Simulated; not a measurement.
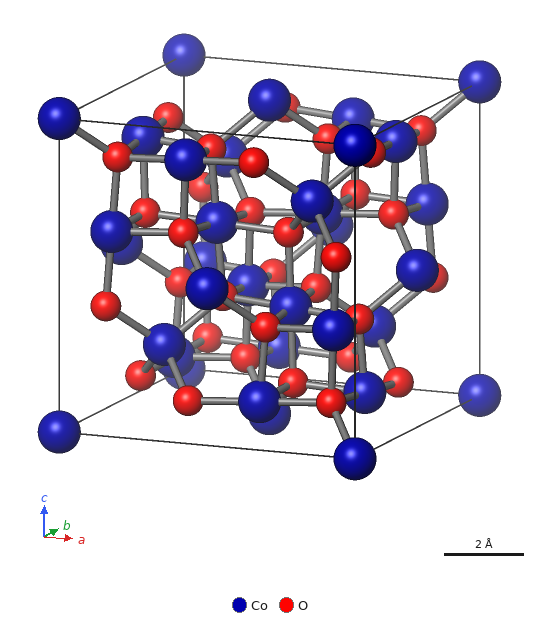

The structure (ball-and-stick view of the cell 4 times as large as that of the calculation, set on its symmetry axes, seen slightly off an axis).

# Single-point calculation of Co₃O₄ (part 1 of 3)

System: Co₃O₄ (Fd-3m, 14 atoms in the cell).
Method: DFT PBE+U, scalar-relativistic, plane waves, PAW, Ueff = 3.3 eV on Co d, spin-polarised.

The structure derives from an entry of the Crystallography Open Database. Figures and captions count atoms from 1; the log counts them from 0 in places.

## The input
```yaml
crystal:
  lattice:
    - [0.0, 4.0813903876, 4.0813903876]
    - [4.0813903876, 0.0, 4.0813903876]
    - [4.0813903876, 4.0813903876, 0.0]
  atoms:
    - { symbol: Co, position: [0.625, 0.625, 0.625], spin: 4.0 }
    - { symbol: Co, position: [0.125, 0.625, 0.625], spin: 4.0 }
    - { symbol: Co, position: [0.625, 0.625, 0.125], spin: 4.0 }
    - { symbol: Co, position: [0.625, 0.125, 0.625], spin: 4.0 }
    - { symbol: Co, position: [0.0, 0.0, 0.0], spin: -4.0 }
    - { symbol: Co, position: [0.25, 0.25, 0.25], spin: -4.0 }
    - { symbol: O, position: [0.389112613, 0.389112613, 0.389112613] }
    - { symbol: O, position: [0.417337839, 0.860887387, 0.860887387] }
    - { symbol: O, position: [0.389112613, 0.389112613, 0.832662161] }
    - { symbol: O, position: [0.860887387, 0.417337839, 0.860887387] }
    - { symbol: O, position: [0.832662161, 0.389112613, 0.389112613] }
    - { symbol: O, position: [0.860887387, 0.860887387, 0.860887387] }
    - { symbol: O, position: [0.389112613, 0.832662161, 0.389112613] }
    - { symbol: O, position: [0.860887387, 0.860887387, 0.417337839] }
basis:
  ecutwfc: 420
  ecutrho_ratio: 4
kpoints:
  mp_grid: { grid: [3, 3, 3] }
hamiltonian:
  xc: pbe
  hubbard: { sites: [{ species: Co, l: d, u_eff: 3.3 }] }
scf:
  occupations: { method: gaussian, width: 0.05 }
output:
  forces: true
  stress: true
  eigenvalues: true
  populations: true
  hubbard: { sites: [{ species: Co, l: d }] }
magnetization:
  spin_polarized: true
```

Run as:
```bash
dft run input.yaml --threads 8 --pin off --max-ram 22528MiB --backend cpu --events-out ev --progress --plain --runs-dir out
```

## Log
```
Warning: where an SCF of this run starts from atoms to list the orders of its open shells, Co (sites 0, 1, 2, 3, from 0) starts with 3.00 μB on its 3d shell, in the place of the 4.00 μB that the deck gives it: its open shells can hold no more by Hund's first rule. To start from spheres of the given moment, type scf.initial_density.shell_occupations: []
Warning: where an SCF of this run starts from atoms to list the orders of its open shells, Co (sites 4, 5, from 0) starts with -3.00 μB on its 3d shell, in the place of the -4.00 μB that the deck gives it: its open shells can hold no more by Hund's first rule. To start from spheres of the given moment, type scf.initial_density.shell_occupations: []
Co: projections on atomic orbitals take those of the free atom [Ne] 3s2 3p6 3d7 4s2, of charge +0.00 (hamiltonian.pseudopotentials.projection_atoms); the dataset's partial waves leave at most 1.4e-6 of an orbital's norm unspanned inside its sphere
O: projections on atomic orbitals take those of the free atom [He] 2s2 2p4, of charge +0.00 (hamiltonian.pseudopotentials.projection_atoms); the dataset's partial waves leave at most 1.9e-8 of an orbital's norm unspanned inside its sphere
Engine: dft, x86_64-unknown-linux-gnu
Pseudopotentials: kind: paw
Pseudopotential: Co, paw, valence charge 17, recommended cutoff 420 eV (normal), Co.paw
Pseudopotential: O, paw, valence charge 6, recommended cutoff 420 eV (normal), O.paw
Functional definition: PBE
  parameter kappa = 0.804
  parameter beta = 0.06672455060314922
  exchange = pbe_x(kappa = kappa, mu = beta*pi^2/3)
  correlation = pbe_c(beta = beta)
Crystal: 14 atoms, lattice volume = 135.974 Å³
Basis set: ecut = 420 eV, 2685 PW (Γ), exchange–correlation on 80×80×80 points (8 copies of the dense FFT grid, shifted against one another)
Bands: 105, of which v1, the nominal top of the filled ones, is band 75 counted from 1 (74 counted from 0)
Symmetry: 48 space group operations
Space group: Fd-3m (ITA 227), of the structure as read, at distance tolerance 5.1e-5 Å
Magnetic group: BNS 227.128 (UNI 1630), of the structure as read, at distance tolerance 5.1e-5 Å
k-points: 4 of 27
Non-local potential: Co, projectors of the file, l = 0: 3, l = 1: 2, l = 2: 3, l = 3: 1
Non-local potential: O, projectors of the file, l = 0: 2, l = 1: 2, l = 2: 1
PAW form: soft (Blöchl's): semilocal exchange-correlation on the pseudo side does not see the compensation charge
PAW one-centre angular grid: Co, 590 points (default); XC on 64 Gauss nodes
PAW one-centre angular grid: O, 110 points (default); XC on 64 Gauss nodes
Initial density: superposition of atomic densities (chi_scale 0.1, normalization cell, long waves kept (reshape's long-wave potential 0.04 eV rms))
Starting moments: Σ|m| = 24 μB on 6 of 14 sites
Initial wavefunctions: pseudopotential atomic-orbital guess
Functional: x = pbe(κ = 0.804, μ = 0.2195149727645171), c = pbe(β = 0.06672455060314922)
SCF iter   1: F=—  HF=-35276.115261 eV  |F-HF|=—  |Δ(HF+E_count)|=         —  Δρ=2.14e-1 (↑1.92e-1 ↓2.14e-1)  dr2=7.05e1  dr2_m=3.06e1  M=4.000 μB ∫|m|=12.306 μB  β_m=0.30  ethr=3.10e-3  ⟨swp⟩=5.9  Hψ=3025  notcnv=0  defer=2
preconditioner: auto → Kerker (q_TF=auto, 2.773 Å⁻¹)  [metal: Δε(μ)=0.065 eV  Ē_g=14.417 eV  σ=0.050 eV  W_gap=0.50  n_scr=58 (ndim 8)  ℏωp=32.2 eV  f_vac=0.000  D(μ)=11.57/eV (n_scr^D=136)]
spin=Collinear: Kerker preconditioning applied to the charge; magnetization (m = ρ↑ − ρ↓) channel mixes plain (no charge-response kernel on spin).
SCF iter   2: F=—  HF=-35273.294988 eV  |F-HF|=—  |Δ(HF+E_count)|=    2.82e0  Δρ=1.29e-1 (↑1.29e-1 ↓9.83e-2)  dr2=4.07e1  dr2_m=6.90e0  M=2.396 μB ∫|m|=17.907 μB  β_m=0.30  ethr=3.10e-3  ⟨swp⟩=3.0  Hψ=1699  notcnv=0  defer=168
SCF iter   3: F=—  HF=-35274.829985 eV  |F-HF|=—  |Δ(HF+E_count)|=    1.53e0  Δρ=1.77e-1 (↑1.77e-1 ↓7.60e-2)  dr2=4.52e1  dr2_m=1.07e1  M=8.944 μB ∫|m|=16.018 μB  β_m=0.30  ethr=3.10e-3  ⟨swp⟩=2.8  Hψ=1654  notcnv=0  defer=149
SCF iter   4: F=—  HF=-35274.900248 eV  |F-HF|=—  |Δ(HF+E_count)|=   7.03e-2  Δρ=6.32e-2 (↑6.32e-2 ↓3.94e-2)  dr2=5.79e0  dr2_m=1.49e0  M=6.416 μB ∫|m|=16.187 μB  β_m=0.30  ethr=3.10e-3  ⟨swp⟩=2.1  Hψ=1215  notcnv=0  defer=164
SCF iter   5: F=—  HF=-35277.122726 eV  |F-HF|=—  |Δ(HF+E_count)|=    2.22e0  Δρ=1.50e-1 (↑1.50e-1 ↓9.83e-2)  dr2=4.89e1  dr2_m=7.97e0  M=1.972 μB ∫|m|=17.422 μB  β_m=0.30  ethr=3.10e-3  ⟨swp⟩=2.2  Hψ=1284  notcnv=0  defer=161
SCF iter   6: F=—  HF=-35276.263260 eV  |F-HF|=—  |Δ(HF+E_count)|=   8.59e-1  Δρ=7.07e-2 (↑7.07e-2 ↓5.77e-2)  dr2=1.53e1  dr2_m=1.74e0  M=2.639 μB ∫|m|=16.620 μB  β_m=0.30  ethr=3.10e-3  ⟨swp⟩=2.1  Hψ=1083  notcnv=0  defer=155
SCF iter   7: F=—  HF=-35276.222732 eV  |F-HF|=—  |Δ(HF+E_count)|=   4.05e-2  Δρ=4.74e-2 (↑4.74e-2 ↓2.34e-2)  dr2=1.63e0  dr2_m=1.22e0  M=5.151 μB ∫|m|=15.966 μB  β_m=0.30  ethr=3.10e-3  ⟨swp⟩=2.1  Hψ=883  notcnv=0  defer=159
Mixer restart at iter 7: flushing history
spin-set hold released at iteration 7 (site moments contracting): the magnetisation degrees of freedom join the quasi-Newton model from the next iteration; the mixer history was flushed
SCF iter   8: F=—  HF=-35276.711661 eV  |F-HF|=—  |Δ(HF+E_count)|=   4.89e-1  Δρ=1.82e-2 (↑1.14e-2 ↓1.82e-2)  dr2=2.19e-1  dr2_m=2.22e-1  M=4.703 μB ∫|m|=16.196 μB  β_m=0.36  ethr=1.08e-3  ⟨swp⟩=2.0  Hψ=1125  notcnv=0  defer=163
SCF iter   9: F=—  HF=-35277.143379 eV  |F-HF|=—  |Δ(HF+E_count)|=   4.32e-1  Δρ=3.93e-2 (↑3.93e-2 ↓2.59e-2)  dr2=1.86e0  dr2_m=8.87e-1  M=5.933 μB ∫|m|=16.306 μB  β_m=0.22  ethr=1.46e-4  ⟨swp⟩=2.0  Hψ=1026  notcnv=0  defer=163  recentre
SCF iter  10: F=—  HF=-35277.250202 eV  |F-HF|=—  |Δ(HF+E_count)|=   1.07e-1  Δρ=2.44e-2 (↑2.44e-2 ↓1.79e-2)  dr2=4.72e-1  dr2_m=4.47e-1  M=5.938 μB ∫|m|=16.533 μB  β_m=0.16  ethr=1.46e-4  ⟨swp⟩=2.2  Hψ=1217  notcnv=0  defer=163
SCF iter  11: F=—  HF=-35277.432025 eV  |F-HF|=—  |Δ(HF+E_count)|=   1.82e-1  Δρ=1.43e-2 (↑9.06e-3 ↓1.43e-2)  dr2=1.29e-1  dr2_m=1.29e-1  M=6.008 μB ∫|m|=16.961 μB  β_m=0.28  ethr=1.46e-4  ⟨swp⟩=2.0  Hψ=1006  notcnv=0  defer=163
SCF iter  12: F=—  HF=-35277.865636 eV  |F-HF|=—  |Δ(HF+E_count)|=   4.34e-1  Δρ=1.75e-2 (↑1.05e-2 ↓1.75e-2)  dr2=6.27e-1  dr2_m=9.03e-2  M=6.850 μB ∫|m|=17.759 μB  β_m=0.39  ethr=8.60e-5  ⟨swp⟩=2.9  Hψ=1499  notcnv=0  defer=162
SCF iter  13: F=—  HF=-35277.868399 eV  |F-HF|=—  |Δ(HF+E_count)|=   2.76e-3  Δρ=2.19e-2 (↑1.63e-2 ↓2.19e-2)  dr2=8.04e-1  dr2_m=2.57e-1  M=6.998 μB ∫|m|=17.841 μB  β_m=0.69  ethr=8.60e-5  ⟨swp⟩=2.4  Hψ=1056  notcnv=0  defer=162
SCF iter  14: F=—  HF=-35277.851126 eV  |F-HF|=—  |Δ(HF+E_count)|=   1.73e-2  Δρ=4.77e-3 (↑4.77e-3 ↓3.21e-3)  dr2=4.51e-2  dr2_m=8.01e-3  M=6.851 μB ∫|m|=17.494 μB  β_m=0.76  ethr=8.60e-5  ⟨swp⟩=2.0  Hψ=1176  notcnv=0  defer=162
SCF iter  15: F=—  HF=-35277.845544 eV  |F-HF|=—  |Δ(HF+E_count)|=   5.58e-3  Δρ=2.54e-3 (↑2.54e-3 ↓2.39e-3)  dr2=3.01e-3  dr2_m=6.55e-3  M=6.829 μB ∫|m|=17.448 μB  β_m=0.88  ethr=3.01e-5  ⟨swp⟩=1.9  Hψ=1000  notcnv=0  defer=159
SCF iter  16: F=—  HF=-35277.849513 eV  |F-HF|=—  |Δ(HF+E_count)|=   3.97e-3  Δρ=2.53e-3 (↑2.53e-3 ↓2.09e-3)  dr2=1.25e-2  dr2_m=4.19e-3  M=6.889 μB ∫|m|=17.541 μB  β_m=0.88  ethr=2.00e-6  ⟨swp⟩=2.0  Hψ=1187  notcnv=0  defer=159
SCF iter  17: F=—  HF=-35277.849260 eV  |F-HF|=—  |Δ(HF+E_count)|=   2.53e-4  Δρ=2.62e-3 (↑2.50e-3 ↓2.62e-3)  dr2=1.44e-2  dr2_m=4.89e-3  M=6.890 μB ∫|m|=17.546 μB  β_m=0.68  ethr=2.00e-6  ⟨swp⟩=1.0  Hψ=680  notcnv=0  defer=159
SCF iter  18: F=—  HF=-35277.849352 eV  |F-HF|=—  |Δ(HF+E_count)|=   9.14e-5  Δρ=6.02e-4 (↑3.50e-4 ↓6.02e-4)  dr2=1.94e-4  dr2_m=2.45e-4  M=6.887 μB ∫|m|=17.508 μB  β_m=0.70  ethr=2.00e-6  ⟨swp⟩=2.0  Hψ=1053  notcnv=0  defer=159
SCF iter  19: F=—  HF=-35277.849380 eV  |F-HF|=—  |Δ(HF+E_count)|=   2.84e-5  Δρ=1.14e-4 (↑1.14e-4 ↓1.00e-4)  dr2=2.17e-5  dr2_m=6.43e-6  M=6.887 μB ∫|m|=17.510 μB  β_m=0.73  ethr=1.29e-7  ⟨swp⟩=2.0  Hψ=1112  notcnv=0  defer=159
SCF iter  20: F=—  HF=-35277.849381 eV  |F-HF|=—  |Δ(HF+E_count)|=   7.93e-7  Δρ=5.39e-5 (↑2.26e-5 ↓5.39e-5)  dr2=5.55e-6  dr2_m=9.63e-7  M=6.888 μB ∫|m|=17.511 μB  β_m=0.79  ethr=1.45e-8  ⟨swp⟩=2.1  Hψ=1090  notcnv=0  defer=159
SCF iter  21: F=—  HF=-35277.849382 eV  |F-HF|=—  |Δ(HF+E_count)|=   6.74e-7  Δρ=2.06e-5 (↑2.06e-5 ↓1.47e-5)  dr2=1.73e-6  dr2_m=1.33e-7  M=6.887 μB ∫|m|=17.510 μB  β_m=0.74  ethr=3.70e-9  ⟨swp⟩=2.1  Hψ=1060  notcnv=0  defer=159
iter 22 met the thresholds in force, and the SCF goes on: an eigenvalue changes by 0.60 meV, over its tolerance of 0.50 meV (output.eigenvalues, Limitations)
SCF iter  22: F=-35277.849382 eV  HF=-35277.849382 eV  |F-HF|=1.86e-8  |Δ(HF+E_count)|=   4.34e-8  Δρ=3.94e-6 (↑3.94e-6 ↓3.53e-6)  dr2=6.99e-8  dr2_m=3.98e-9  M=6.888 μB ∫|m|=17.510 μB  β_m=0.87  ethr=6.67e-11  ⟨swp⟩=9.8  Hψ=4462  notcnv=0
SCF iter  23: F=-35277.849382 eV  HF=-35277.849382 eV  |F-HF|=9.39e-10  |Δ(HF+E_count)|=   3.82e-8  Δρ=2.43e-6 (↑2.43e-6 ↓1.25e-6)  dr2=1.93e-8  dr2_m=8.33e-10  M=6.888 μB ∫|m|=17.510 μB  ethr=4.66e-11  ⟨swp⟩=2.0  Hψ=2199  notcnv=0
SCF 1 converged in 23 iterations: F = -35277.849382 eV  dr2 = 1.93e-8
  greatest PAW one-centre occupation: 1.003 electrons in one spin orbital (limit 2), on the Co atom at site 5 (counted from 0), in its partial waves of l = 1
Symmetry: 8 space group operations
k-points: 6 of 27
Initial density: read from a saved state, or passed on in memory by an earlier SCF of this step, an earlier step, the calling program or the single point that the run made first
Starting moments: Σ|m| = 24 μB on 6 of 14 sites; this step starts from the density that it was given
Initial wavefunctions: those read from a saved state, or passed on in memory by an earlier step or the calling program
iter 1 solved again at ethr=1.28e-11 eV; its pass at ethr=6.67e-7 eV (dr2=1.93e-8 eV) is discarded
```

Cost: the PBE+U single point behind this (14 atoms in its input) took 49 s of wall time on 8 threads of Intel Xeon 6975P-C (Granite Rapids), with a peak memory of 2 GiB. The host was shared, and the program was a development build.
